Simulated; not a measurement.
## Run report: MnCu3, single-point calculation (part 1 of 2)

System: MnCu3 (P6₃/mmc, 8 atoms in the cell).
Method: DFT r2SCAN, scalar-relativistic, plane waves, PAW, spin-polarised.

The structure derives from a Materials Project entry. It belongs to a series of runs on one base structure; here: the database's cell and atoms. Figures and captions count atoms from 1; the log counts them from 0 in places.

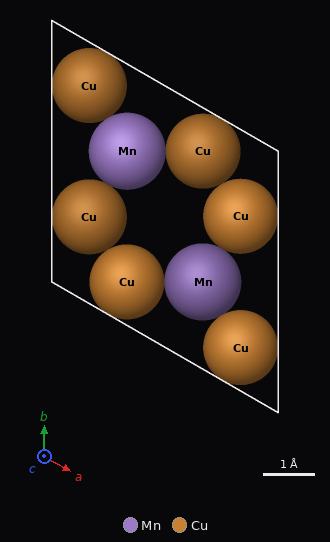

*The structure (spheres-only view of the cell of the calculation, along the c axis). An atom can appear more than once, as a periodic image.*

### Input file
```yaml
crystal:
  lattice:
    - [5.1959501313, 0.0, 0.0]
    - [-2.5979750656, 4.4998248105, 0.0]
    - [0.0, 0.0, 4.23996]
  atoms:
    - { symbol: Mn, position: [0.33333333, 0.66666667, 0.75], spin: 4.33 }
    - { symbol: Mn, position: [0.66666667, 0.33333333, 0.25], spin: 4.33 }
    - { symbol: Cu, position: [0.668147, 0.8340735, 0.25] }
    - { symbol: Cu, position: [0.1659265, 0.331853, 0.25] }
    - { symbol: Cu, position: [0.331853, 0.1659265, 0.75] }
    - { symbol: Cu, position: [0.8340735, 0.1659265, 0.75] }
    - { symbol: Cu, position: [0.8340735, 0.668147, 0.75] }
    - { symbol: Cu, position: [0.1659265, 0.8340735, 0.25] }
basis:
  ecutwfc: 500
kpoints:
  mp_grid: { grid: [12, 12, 8] }
hamiltonian:
  xc: r2scan
scf:
  occupations: { method: gaussian, width: 0.1 }
output:
  forces: true
  stress: true
  eigenvalues: true
  populations: true
magnetization:
  spin_polarized: true
```

Machine: 2 threads of Intel Xeon (Granite Rapids), 32 GiB of memory available, shared host.

Command:
```bash
dft run input.yaml --threads 2 --pin off --max-ram 5120MiB --backend cpu --events-out ev --progress --plain --runs-dir out
```

### What the program printed
```
Engine: dft, x86_64-unknown-linux-gnu
Pseudopotentials: kind: paw
Pseudopotential: Mn, paw, valence charge 15, recommended cutoff 500 eV (meta_gga), Mn.paw
Pseudopotential: Cu, paw, valence charge 19, recommended cutoff 500 eV (meta_gga), Cu.paw
Functional definition: r2SCAN
  parameter k0 = 0.174
  parameter k1 = 0.065
  parameter a1 = 4.9479
  exchange = r2scan_x(k0 = k0, k1 = k1, a1 = a1)
  correlation = r2scan_c
Crystal: 8 atoms, lattice volume = 99.134 Å³
Basis set: ecut = 500 eV, 2547 PW (Γ), exchange–correlation on 160×160×128 points (64 copies of the dense FFT grid, shifted against one another)
Bands: 92, of which v1, the nominal top of the filled ones, is band 72 counted from 1 (71 counted from 0)
Symmetry: 24 space group operations
Space group: P63/mmc (ITA 194), of the structure as read, at distance tolerance 4.6e-5 Å
Magnetic group: BNS 194.263 (UNI 1493), of the structure as read, at distance tolerance 4.6e-5 Å
k-points: 95 of 1152
Non-local potential: Mn, projectors of the file, l = 0: 3, l = 1: 2, l = 2: 3, l = 3: 1
Non-local potential: Cu, projectors of the file, l = 0: 3, l = 1: 2, l = 2: 3, l = 3: 1
PAW form: soft (Blöchl's): semilocal exchange-correlation on the pseudo side does not see the compensation charge
PAW frozen core: Mn, regenerated for the run's functional (the file was generated under x = pbe(κ = 0.804, μ = 0.2195149727645171), c = pbe(β = 0.06672455060314922))
PAW frozen core: Cu, regenerated for the run's functional (the file was generated under x = pbe(κ = 0.804, μ = 0.2195149727645171), c = pbe(β = 0.06672455060314922))
PAW one-centre angular grid: Mn, 590 points (default); XC on 160 Gauss nodes
PAW one-centre angular grid: Cu, 590 points (default); XC on 160 Gauss nodes
Initial density: superposition of atomic densities (chi_scale 0.1, normalization cell)
Starting moments: Σ|m| = 8.66 μB on 2 of 8 sites
Initial wavefunctions: pseudopotential atomic-orbital guess
Functional: x = r2scan, c = r2scan; τ floored in thin density (d = 2e-4 eV/Å³)
SCF iter   1: F=—  HF=-47599.269458 eV  |F-HF|=—  |Δ(HF+E_count)|=         —  Δρ=1.40e-1 (↑9.64e-2 ↓1.40e-1)  dr2=3.88e1  dr2_τ=3.78e-2  dr2_m=4.55e-1  M=8.716 μB ∫|m|=9.190 μB  β_m=1.00  ethr=3.10e-3  ⟨swp⟩=4.1  Hψ=51373  notcnv=0  defer=166
Mixer restart at iter 1: flushing history
preconditioner: auto → Kerker (q_TF=auto, 2.903 Å⁻¹)  [metal: Δε(μ)=0.001 eV  Ē_g=9.136 eV  σ=0.100 eV  W_gap=0.01  n_scr=44 (ndim 8)  ℏωp=33.4 eV  f_vac=0.000  D(μ)=4.12/eV (n_scr^D=26)]
spin=Collinear: Kerker preconditioning applied to the charge; magnetization (m = ρ↑ − ρ↓) channel mixes plain (no charge-response kernel on spin).
SCF iter   2: F=—  HF=-47595.382858 eV  |F-HF|=—  |Δ(HF+E_count)|=    3.89e0  Δρ=1.92e-2 (↑1.92e-2 ↓1.46e-2)  dr2=1.12e0  dr2_τ=6.74e-2  dr2_m=3.08e-2  M=8.429 μB ∫|m|=9.201 μB  β_m=1.00  ethr=3.10e-3  ⟨swp⟩=2.8  Hψ=35443  notcnv=0  defer=2018  κ⁻¹=1.0e0(r=1)
SCF iter   3: F=—  HF=-47595.740135 eV  |F-HF|=—  |Δ(HF+E_count)|=   3.57e-1  Δρ=3.04e-2 (↑2.33e-2 ↓3.04e-2)  dr2=2.86e0  dr2_τ=2.14e-3  dr2_m=1.34e-2  M=8.468 μB ∫|m|=9.330 μB  β_m=1.00  ethr=7.76e-4  ⟨swp⟩=2.0  Hψ=28329  notcnv=0  defer=2048  κ⁻¹=2.9e-3(r=2)
SCF iter   4: F=—  HF=-47595.290767 eV  |F-HF|=—  |Δ(HF+E_count)|=   4.49e-1  Δρ=7.78e-3 (↑7.21e-3 ↓7.78e-3)  dr2=2.37e-1  dr2_τ=5.29e-4  dr2_m=8.78e-4  M=8.390 μB ∫|m|=9.390 μB  β_m=1.00  ethr=7.76e-4  ⟨swp⟩=2.0  Hψ=25590  notcnv=0  defer=2048  κ⁻¹=6.9e-4(r=3)
SCF iter   5: F=—  HF=-47595.243894 eV  |F-HF|=—  |Δ(HF+E_count)|=         —  Δρ=9.89e-3 (↑8.65e-3 ↓9.89e-3)  dr2=1.46e-1  dr2_τ=3.48e-4  dr2_m=5.43e-4  M=8.386 μB ∫|m|=9.394 μB  β_m=1.00  ethr=1.65e-4  ⟨swp⟩=2.0  Hψ=29302  notcnv=0  defer=2058
Mixer restart at iter 5: flushing history
SCF iter   6: F=—  HF=-47595.349183 eV  |F-HF|=—  |Δ(HF+E_count)|=   1.05e-1  Δρ=9.54e-3 (↑8.30e-3 ↓9.54e-3)  dr2=1.37e-1  dr2_τ=5.38e-4  dr2_m=4.65e-4  M=8.398 μB ∫|m|=9.378 μB  β_m=1.00  ethr=1.01e-4  ⟨swp⟩=1.3  Hψ=17578  notcnv=0  defer=2058  κ⁻¹=1.0e0(r=1)
SCF iter   7: F=—  HF=-47595.406079 eV  |F-HF|=—  |Δ(HF+E_count)|=   5.69e-2  Δρ=8.29e-3 (↑7.33e-3 ↓8.29e-3)  dr2=1.12e-1  dr2_τ=5.18e-4  dr2_m=2.77e-4  M=8.408 μB ∫|m|=9.375 μB  β_m=1.00  ethr=9.52e-5  ⟨swp⟩=1.5  Hψ=18293  notcnv=0  defer=2058  κ⁻¹=9.1e-2(r=2)
SCF iter   8: F=—  HF=-47595.498186 eV  |F-HF|=—  |Δ(HF+E_count)|=   9.21e-2  Δρ=2.61e-3 (↑2.11e-3 ↓2.61e-3)  dr2=1.70e-2  dr2_τ=3.27e-5  dr2_m=7.76e-5  M=8.442 μB ∫|m|=9.372 μB  β_m=1.00  ethr=7.75e-5  ⟨swp⟩=2.0  Hψ=26822  notcnv=0  defer=2058  κ⁻¹=6.8e-4(r=3)
SCF iter   9: F=—  HF=-47595.495481 eV  |F-HF|=—  |Δ(HF+E_count)|=   2.70e-3  Δρ=1.38e-3 (↑1.15e-3 ↓1.38e-3)  dr2=5.65e-3  dr2_τ=2.29e-5  dr2_m=3.47e-5  M=8.446 μB ∫|m|=9.371 μB  β_m=1.00  ethr=1.18e-5  ⟨swp⟩=1.0  Hψ=17480  notcnv=0  defer=2058  κ⁻¹=4.6e-4(r=4)
SCF iter  10: F=—  HF=-47595.494229 eV  |F-HF|=—  |Δ(HF+E_count)|=   1.25e-3  Δρ=3.94e-4 (↑2.99e-4 ↓3.94e-4)  dr2=2.47e-4  dr2_τ=2.95e-6  dr2_m=2.74e-6  M=8.447 μB ∫|m|=9.369 μB  β_m=1.00  ethr=3.92e-6  ⟨swp⟩=2.0  Hψ=26139  notcnv=0  defer=2058  κ⁻¹=3.0e-4(r=5)
SCF iter  11: F=—  HF=-47595.494456 eV  |F-HF|=—  |Δ(HF+E_count)|=   2.27e-4  Δρ=4.89e-4 (↑3.93e-4 ↓4.89e-4)  dr2=5.08e-4  dr2_τ=1.17e-6  dr2_m=2.78e-6  M=8.447 μB ∫|m|=9.369 μB  β_m=1.00  ethr=1.72e-7  ⟨swp⟩=2.0  Hψ=27618  notcnv=0  defer=2058  κ⁻¹=4.5e-5(r=6)
SCF iter  12: F=—  HF=-47595.494433 eV  |F-HF|=—  |Δ(HF+E_count)|=   2.34e-5  Δρ=1.28e-4 (↑1.01e-4 ↓1.28e-4)  dr2=4.76e-5  dr2_τ=1.25e-7  dr2_m=4.08e-7  M=8.446 μB ∫|m|=9.369 μB  β_m=1.00  ethr=1.72e-7  ⟨swp⟩=2.0  Hψ=27582  notcnv=0  defer=2058  κ⁻¹=2.9e-5(r=7)
SCF iter  13: F=—  HF=-47595.494432 eV  |F-HF|=—  |Δ(HF+E_count)|=   2.81e-7  Δρ=5.51e-5 (↑5.51e-5 ↓4.87e-5)  dr2=5.18e-6  dr2_τ=4.23e-8  dr2_m=6.71e-8  M=8.447 μB ∫|m|=9.369 μB  β_m=1.00  ethr=3.31e-8  ⟨swp⟩=2.0  Hψ=27614  notcnv=0  defer=2058  κ⁻¹=5.3e-6(r=8)
SCF iter  14: F=—  HF=-47595.494436 eV  |F-HF|=—  |Δ(HF+E_count)|=   3.99e-6  Δρ=4.12e-5 (↑4.12e-5 ↓3.19e-5)  dr2=3.36e-6  dr2_τ=3.08e-8  dr2_m=6.15e-8  M=8.447 μB ∫|m|=9.369 μB  β_m=1.00  ethr=3.60e-9  ⟨swp⟩=2.0  Hψ=25138  notcnv=0  defer=2058  κ⁻¹=1.2e-6(r=8)
SCF iter  15: F=—  HF=-47595.494439 eV  |F-HF|=—  |Δ(HF+E_count)|=   2.41e-6  Δρ=1.29e-5 (↑1.29e-5 ↓1.08e-5)  dr2=3.85e-7  dr2_τ=5.35e-9  dr2_m=1.07e-8  M=8.447 μB ∫|m|=9.369 μB  β_m=1.00  ethr=2.33e-9  ⟨swp⟩=2.0  Hψ=30053  notcnv=0  defer=2058  κ⁻¹=1.5e-7(r=8)
SCF iter  16: F=—  HF=-47595.494439 eV  |F-HF|=—  |Δ(HF+E_count)|=   1.15e-7  Δρ=7.28e-6 (↑6.95e-6 ↓7.28e-6)  dr2=5.81e-8  dr2_τ=1.40e-9  dr2_m=3.13e-10  M=8.447 μB ∫|m|=9.369 μB  β_m=1.00  ethr=2.67e-10  ⟨swp⟩=2.0  Hψ=29680  notcnv=0  defer=2058  κ⁻¹=9.3e-7(r=8)
SCF iter  17: F=—  HF=-47595.494439 eV  |F-HF|=—  |Δ(HF+E_count)|=   2.78e-7  Δρ=9.87e-6 (↑8.60e-6 ↓9.87e-6)  dr2=1.71e-7  dr2_τ=4.07e-10  dr2_m=1.22e-9  M=8.447 μB ∫|m|=9.369 μB  β_m=1.00  ethr=4.04e-11  ⟨swp⟩=2.0  Hψ=31264  notcnv=0  defer=2058  κ⁻¹=3.6e-7(r=8)
SCF iter  18: F=—  HF=-47595.494439 eV  |F-HF|=—  |Δ(HF+E_count)|=   3.62e-8  Δρ=2.90e-6 (↑2.90e-6 ↓1.89e-6)  dr2=1.60e-8  dr2_τ=7.25e-11  dr2_m=3.36e-10  M=8.447 μB ∫|m|=9.369 μB  β_m=1.00  ethr=4.04e-11  ⟨swp⟩=2.0  Hψ=30056  notcnv=0  defer=2058  κ⁻¹=4.0e-7(r=8)
SCF iter  19: F=-47595.494439 eV  HF=-47595.494439 eV  |F-HF|=5.60e-9  |Δ(HF+E_count)|=   1.90e-9  Δρ=1.69e-6 (↑1.69e-6 ↓9.80e-7)  dr2=6.26e-9  dr2_τ=1.93e-11  dr2_m=2.15e-10  M=8.447 μB ∫|m|=9.369 μB  ethr=1.11e-11  ⟨swp⟩=7.6  Hψ=73547  notcnv=0
SCF 1 converged in 19 iterations: F = -47595.494439 eV  dr2 = 6.26e-9
  greatest PAW one-centre occupation: 1.003 electrons in one spin orbital (limit 2), on the Mn atom at site 1 (counted from 0), in its partial waves of l = 1
```

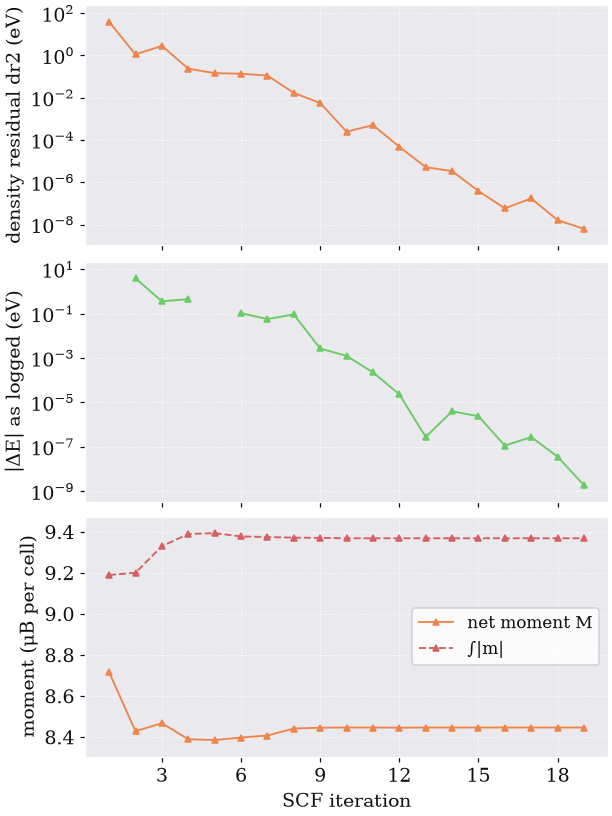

*Convergence of the self-consistent field: density residual dr2, size of the energy change and magnetic moment against the SCF iteration.*

The residual falls unevenly and jumps up by a factor of two or more 3 times on the way down. The net moment goes from 8.7 to 8.4 μB per cell.

```
this state was not tested for a lower state beside it, because the mixer in use, unlike msr1, does not test its closes by its own steps (another_mixer; see scf.mixing.algorithm and scf.lower_state_search)
SCF converged after 19 iterations
Magnetization: 8.4470 μB (76.2235 up, 67.7765 down)
Absolute magnetization: 9.3861 μB (∫|ρ↑−ρ↓|, with the PAW one-centre terms)
Spin contamination: 0.5890 ħ² per cell (⟨S²⟩ above its minimum at these occupations)
Per-site moments (μB) at R_I (Å): [(3.933241298749034, 1.0716682372223199), (3.9332412987490333, 1.0716682372223196), (0.08044361173480825, 1.06690545158283), (0.08044361173480871, 1.06690545158283), (0.08044361173480853, 1.06690545158283), (0.08044361173480828, 1.06690545158283), (0.08044361173480818, 1.06690545158283), (0.08044361173480866, 1.06690545158283)]
Free energy (F): -47595.494439 eV
Harris-Foulkes:  -47595.494439 eV  (|F-HF|=5.60e-9)
Internal energy: -47595.479319 eV  (E = F + TS)
E sigma→0 (E₀):  -47595.486879 eV
Entropy (-TS):   -0.015119 eV (-1.890 meV/atom)
Fermi energy:    16.450870 eV
```

Cost: the r2SCAN single point behind this (8 atoms in its input) took 95 s on 2 threads of Intel Xeon 6975P-C (Granite Rapids). The machine was shared, and the program was a development build.
